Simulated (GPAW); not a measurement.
# CsPbCl3: what the settings do to the optical spectrum

How far do the settings move the optical read-outs of CsPbCl3?

Calculated with GPAW 26.7.0; DFT, PBE, plane-wave PAW (GPAW data sets), scalar-relativistic, RPA, optical limit.

### 1. The structure

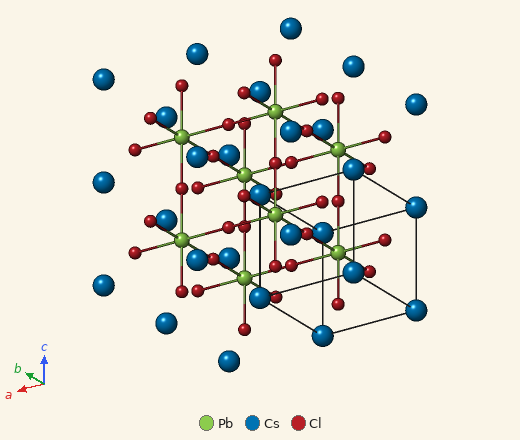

The starting structure, seen from a free direction (lead green, caesium blue, chlorine red). 2×2×2 cells are drawn. Some periodic images of atoms are drawn too.

As a file:

```cif
data_structure
_symmetry_space_group_name_H-M 'P 1'
_symmetry_Int_Tables_number 1
_cell_length_a 5.6050
_cell_length_b 5.6050
_cell_length_c 5.6050
_cell_angle_alpha 90.000
_cell_angle_beta 90.000
_cell_angle_gamma 90.000
_cell_volume 176.09
loop_
_atom_site_label
_atom_site_type_symbol
_atom_site_fract_x
_atom_site_fract_y
_atom_site_fract_z
_atom_site_occupancy
Pb1 Pb 0.50000 0.50000 0.50000 1
Cs2 Cs 0.00000 0.00000 0.00000 1
Cl3 Cl 0.50000 0.00000 0.50000 1
Cl4 Cl 0.00000 0.50000 0.50000 1
Cl5 Cl 0.50000 0.50000 0.00000 1
```

### 2. Ground state

First the ground state: is it a metal or has it a gap?

This step: DFT, PBE, plane-wave PAW (GPAW data sets), scalar-relativistic, ground state (GPAW 26.7.0).

gs.py

```python
from ase import Atoms
from ase.dft.bandgap import bandgap
from gpaw import GPAW, PW, FermiDirac

atoms = Atoms(['Pb', 'Cs', 'Cl', 'Cl', 'Cl'],
              cell=[[5.605000000000, 0.000000000000, 0.000000000000],
                    [0.000000000000, 5.605000000000, 0.000000000000],
                    [0.000000000000, 0.000000000000, 5.605000000000]],
              scaled_positions=[[0.500000000000, 0.500000000000, 0.500000000000],
                                [0.000000000000, 0.000000000000, 0.000000000000],
                                [0.500000000000, 0.000000000000, 0.500000000000],
                                [0.000000000000, 0.500000000000, 0.500000000000],
                                [0.500000000000, 0.500000000000, 0.000000000000]],
              pbc=[True, True, True])
atoms.calc = GPAW(mode=PW(500), xc='PBE', kpts={'size': (4, 4, 4), 'gamma': True},
                  occupations=FermiDirac(0.05), maxiter=150, txt='gs.txt')
print('energy (eV)', atoms.get_potential_energy())
print('Fermi level (eV)', atoms.calc.get_fermi_level())
print('valence electrons', atoms.calc.get_number_of_electrons())
print('gap (eV)', bandgap(atoms.calc, output=None)[0])
print('direct gap (eV)', bandgap(atoms.calc, direct=True, output=None)[0])
atoms.calc.write('gs.gpw')
```

Launch:

```sh
OMP_NUM_THREADS=1 python gs.py
```

Numbers of over 12 decimals in the logs are rounded to 6 here.

Output:

```text
__  _  _
 | _ |_)|_||  |
 |__||  | ||/\| - 26.7.0

Versions:
  Python: 3.12.14
  ASE:    3.29.0
  Numpy:  2.5.5
  Scipy:  1.18.1
  Libxc:  7.0.0

Input parameters:
  mode=PW(ecut=500.0),
  kpts=MonkhorstPack(size=(4, 4, 4), gamma=True),
  maxiter=150,
  occupations=Occupations(name='fermi-dirac', width=0.05, fixmagmom=False),
  xc=XC(name='PBE')

Diagonalizing LCAO Hamiltonian
Converting LCAO to pw mode
[...]
|         14 |        -1.635 |     2.000 |
|         15 |        -1.635 |     2.000 |
[...]
|         24 |         9.213 |     0.000 |
|         25 |         9.213 |     0.000 |

Gap: 1.866 eV
Transition (v -> c):
  (s=0, k=9, n=21, [0.50, 0.50, 0.50]) -> (s=0, k=9, n=22, [0.50, 0.50, 0.50])
No difference between direct/indirect transitions

--- standard output ---
energy (eV) -17.589261
Fermi level (eV) 3.990753
valence electrons 44.0
gap (eV) 1.866316
direct gap (eV) 1.866316
[key lines of the parts left out:]
Converged in 9 steps
Free energy:     -17.589261
dipole moment: (-52.513979, -52.513979, -52.513979)  # |e|*Ang
```

Wall time 17 s (1 thread of Arm Neoverse V2, shared host); peak memory 0.2 GiB.

Numbers from this step:

| Item | Value |
| --- | --- |
| energy | -17.59 eV |
| Fermi energy | 3.991 eV |
| gap on the k-mesh | 1.866 eV |
| direct gap on the mesh | 1.866 eV |
| electrons | 44 |

There is a gap, 1.87 eV on this mesh (points off the mesh can give less), so no carriers' term is needed.

### 3. Bands for the response

The response needs many more empty bands than the density does.

This step: DFT, PBE, plane-wave PAW (GPAW data sets), scalar-relativistic, bands at fixed density (GPAW 26.7.0).

nscf.py

```python
from ase.dft.bandgap import bandgap
from gpaw import GPAW, FermiDirac

calc = GPAW('gs.gpw').fixed_density(kpts={'size': (6, 6, 6), 'gamma': True}, nbands=84, convergence={'bands': 78},
                                    occupations=FermiDirac(0.001), txt='nscf.txt')
print('gap (eV)', bandgap(calc, output=None)[0])
print('direct gap (eV)', bandgap(calc, direct=True, output=None)[0])
print('top band over the Fermi level (eV)', min(calc.get_eigenvalues(kpt=k)[77] for k in range(len(calc.get_ibz_k_points()))) - calc.get_fermi_level())
calc.write('full.gpw', mode='all')
```

Launch:

```sh
OMP_NUM_THREADS=1 python nscf.py
```

Output:

```text
Diagonalizing LCAO Hamiltonian
Converting LCAO to pw mode
convergence criteria:
- Maximum integral of absolute [eigenst]ate change: 4e-08 eV^2 / valence electron
maximum number of iterations: 150

SCF iterations
|iter     |      energy | eigst |  dens |
|iter:   1||             | +3.59 |       |
|iter:   2||             | +2.39 |       |
|iter:   3||             | +1.56 |       |
[...]
|iter:  22||             | -6.91 |       |
|iter:  23||             | -7.21 |       |
|iter:  24||             | -7.50c|       |
SCF steps: 24
  __  _  _
 | _ |_)|_||  |
 |__||  | ||/\| - 26.7.0

Versions:
  Python: 3.12.14
  ASE:    3.29.0
  Numpy:  2.5.5
  Scipy:  1.18.1
  Libxc:  7.0.0

Input parameters:
  mode=PW(ecut=500.0),
  convergence={'bands': 78},
  gpts=array([30, 30, 30]),
  kpts=MonkhorstPack(size=(6, 6, 6), gamma=True),
  maxiter=150,
  nbands=84,
  occupations=Occupations(name='fermi-dirac', width=0.001, fixmagmom=False),
  parallel={},
  xc=XC(name='PBE')

--- standard output ---
gap (eV) 1.866316
direct gap (eV) 1.866316
top band over the Fermi level (eV) 21.014343
```

The job ended after 4 min (1 thread; peak memory 0.34 GiB).

### 4. Dielectric function, RPA

Transitions between filled and empty bands, summed over the zone, give the optical response, so mesh, band count and broadening shape it.

The induced potential is part of this response.

This step: DFT, PBE, plane-wave PAW (GPAW data sets), scalar-relativistic, RPA, optical limit (GPAW 26.7.0).

df.py

```python
from gpaw.response.df import DielectricFunction

df = DielectricFunction('full.gpw', frequencies={'type': 'nonlinear', 'domega0': 0.03, 'omega2': 8},
                        ecut=60,
                        eta=0.15,
                        nbands=78,
                        txt='df.txt')
for direction in ['x']:
    df.get_dielectric_function(xc='RPA', direction=direction, filename=f'df_{direction}.csv')
```

Launch:

```sh
OMP_NUM_THREADS=1 python df.py
```

Output:

```text
Using integrator: PointIntegrator
NonLinearFrequencyDescriptor(from 0.000 to 45.857 eV, 454 points)
Nonperiodic BCs:  [False False False]
Using integrator: PointIntegrator
NonLinearFrequencyDescriptor(from 0.000 to 45.857 eV, 454 points)
Nonperiodic BCs:  [False False False]

Calculating chi0 body with:
    Ground state adapter containing:
    Number of spins: 1
    Number of kpoints: 216
    Number of irreducible kpoints: 20
    Number of completely occupied states: 22
    Number of partially occupied states: 22

    Linear response parametrization:
    q_c: [0.0, 0.0, 0.0]
[...]
Calculating chi0 optical extensions with:
    Ground state adapter containing:
    Number of spins: 1
    Number of kpoints: 216
    Number of irreducible kpoints: 20
    Number of completely occupied states: 22
    Number of partially occupied states: 22

    Linear response parametrization:
    Number of frequency points: 454
    Planewave cutoff: 60.0
    Number of bands: 78
    Number of planewaves: 179
    Broadening (eta): 0.15
Integrating chi0 head and wings.

Symmetries of q_c:
    Direct symmetries (Uq -> q): 48
    Indirect symmetries (TUq -> q): 0
In total 48 allowed symmetries.

20 groups of equivalent kpoints. 90.740741% reduction.

Integral kind: spectral function wings
```

Elapsed: 31 s, on 1 thread; peak memory 0.97 GiB.

This step gave:

| Item | Value |
| --- | --- |
| electronic dielectric constant ε∞, mean over x, y and z (by symmetry where fewer were run) | 3.909 |
| main peak of Im epsilon, first axis | 3.623 eV |

The Im ε, E ∥ x has structure finer than the step of the table below, so its rows give means over 1 eV, whole bins alone (the curve runs from 0 to 21.0 eV). Peaks (eV: height): 2.4: 1.94, 3.1: 3.15, 3.6: 3.69, 4.4: 3.16, 8.0: 2.14, 11.3: 1.88, 15.5: 1.63.

Values under the direct gap are tails of Lorentzian lines. Table of Im ε, E ∥ x by photon energy; means over each step:

| photon energy (eV) | Im ε, E ∥ x |
| --- | --- |
| 1 | 0.0771 |
| 2 | 0.805 |
| 3 | 2.05 |
| 4 | 2.86 |
| 5 | 2.70 |
| 6 | 2.37 |
| 7 | 1.85 |
| 8 | 1.88 |
| 9 | 1.59 |
| 10 | 1.06 |
| 11 | 1.50 |
| 12 | 1.21 |
| 13 | 1.30 |
| 14 | 1.20 |
| 15 | 1.32 |
| 16 | 1.18 |
| 17 | 0.980 |
| 18 | 0.811 |
| 19 | 0.709 |
| 20 | 0.579 |

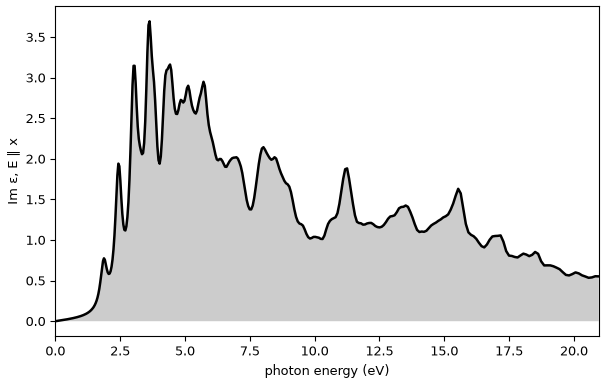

Im ε, E ∥ x against photon energy.

### 5. ALDA kernel

The adiabatic LDA kernel adds short-range exchange and correlation to the response; in crystals it binds no excitons.

This step: DFT, PBE, plane-wave PAW (GPAW data sets), scalar-relativistic, linear-response TDDFT with the ALDA kernel, optical limit (GPAW 26.7.0).

df.py, as its differences from that of step 4:

```diff
@@ -8,2 +8,2 @@
 for direction in ['x']:
-    df.get_dielectric_function(xc='RPA', direction=direction, filename=f'df_{direction}.csv')
+    df.get_dielectric_function(xc='ALDA', direction=direction, filename=f'df_{direction}.csv')
```

Launch:

```sh
OMP_NUM_THREADS=1 python df.py
```

Output:

```text
Using integrator: PointIntegrator
NonLinearFrequencyDescriptor(from 0.000 to 45.857 eV, 454 points)
Nonperiodic BCs:  [False False False]
Using integrator: PointIntegrator
NonLinearFrequencyDescriptor(from 0.000 to 45.857 eV, 454 points)
Nonperiodic BCs:  [False False False]

Calculating chi0 body with:
    Ground state adapter containing:
    Number of spins: 1
    Number of kpoints: 216
    Number of irreducible kpoints: 20
    Number of completely occupied states: 22
    Number of partially occupied states: 22

    Linear response parametrization:
    q_c: [0.0, 0.0, 0.0]
[...]
Calculating chi0 optical extensions with:
    Ground state adapter containing:
    Number of spins: 1
    Number of kpoints: 216
    Number of irreducible kpoints: 20
    Number of completely occupied states: 22
    Number of partially occupied states: 22

    Linear response parametrization:
    Number of frequency points: 454
    Planewave cutoff: 60.0
    Number of bands: 78
    Number of planewaves: 179
    Broadening (eta): 0.15
Integrating chi0 head and wings.

Symmetries of q_c:
    Direct symmetries (Uq -> q): 48
    Indirect symmetries (TUq -> q): 0
In total 48 allowed symmetries.

20 groups of equivalent kpoints. 90.740741% reduction.

Integral kind: spectral function wings
```

Run time: 45 s. Hardware: 1 thread; peak memory 2.4 GiB.

This step gave:

```
electronic dielectric constant ε∞, mean over x, y and z (by symmetry where fewer were run) : 4.073
main peak of Im epsilon, first axis                                                        : 3.616 eV
```

The Im ε has structure finer than the step of the table below, so its rows give means over 1 eV, whole bins alone (the curve runs from 0 to 21.0 eV). Peaks (eV: height): base run 2.4: 1.94, 3.1: 3.15, 3.6: 3.69, 4.4: 3.16, 8.0: 2.14, 11.3: 1.88, 15.5: 1.63; ALDA kernel 2.4: 2.04, 3.0: 3.33, 3.6: 3.87, 4.4: 3.32, 8.0: 2.47, 11.2: 2.10, 15.4: 1.81.

The runs together. Im ε against photon energy; means over each step:

| photon energy (eV) | base run | ALDA kernel |
| --- | --- | --- |
| 1 | 0.0771 | 0.0810 |
| 2 | 0.805 | 0.845 |
| 3 | 2.05 | 2.17 |
| 4 | 2.86 | 3.01 |
| 5 | 2.70 | 2.85 |
| 6 | 2.37 | 2.46 |
| 7 | 1.85 | 2.00 |
| 8 | 1.88 | 2.14 |
| 9 | 1.59 | 1.56 |
| 10 | 1.06 | 1.11 |
| 11 | 1.50 | 1.67 |
| 12 | 1.21 | 1.39 |
| 13 | 1.30 | 1.59 |
| 14 | 1.20 | 1.34 |
| 15 | 1.32 | 1.57 |
| 16 | 1.18 | 1.15 |
| 17 | 0.980 | 0.991 |
| 18 | 0.811 | 0.794 |
| 19 | 0.709 | 0.681 |
| 20 | 0.579 | 0.604 |

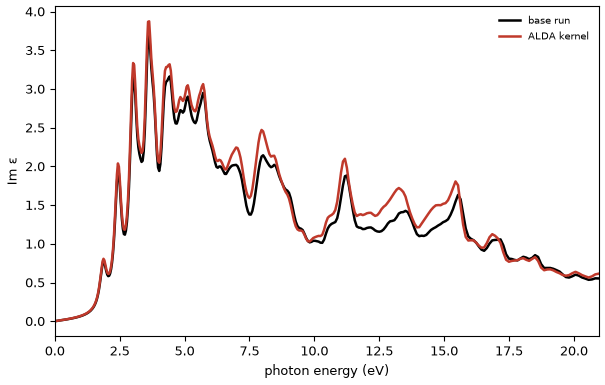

Im ε against photon energy.

ε∞ goes from 3.91 to 4.07 and the main peak stays at 3.62 eV, at about the same cost with the bands' step included (this step alone took 45 s, against 31 s).

### 6. Outcome

```yaml
electronic_dielectric_constant_eps_infinity_mean_over_x_y_and_z_by_symmetry_where_fewer_were_run_rpa: 3.91
main_peak_of_im_epsilon_first_axis: 3.62 eV
```

**Reading.** ε∞ moves in “ALDA kernel” (+4 %). On the mesh the gap is 1.87 eV and the least direct gap 1.87 eV. In the base spectrum excitons and phonon-assisted transitions are missing; PBE gaps are as a rule too small, which pulls the onset down and ε∞ up, while the missing spin-orbit coupling works the other way with such heavy atoms. Spin-orbit coupling is left out although heavy atoms are present. The sum runs over mesh points, so small or evenly spaced maxima can still be ripples of the mesh. The curves end at 21 eV, about where the summed bands run out.

[Machine, clock and banner lines and Python warnings are left out of the logs.]

[Logs are printed without paths, hosts, clocks, repeated set-up lines and the standing remarks that a program may print on its own settings, such as how far it seeks lower states.]

[Hosts, paths, dates, database ids (printed as entryN), source tags and the programs' standing remarks are cut or masked in the printed files.]
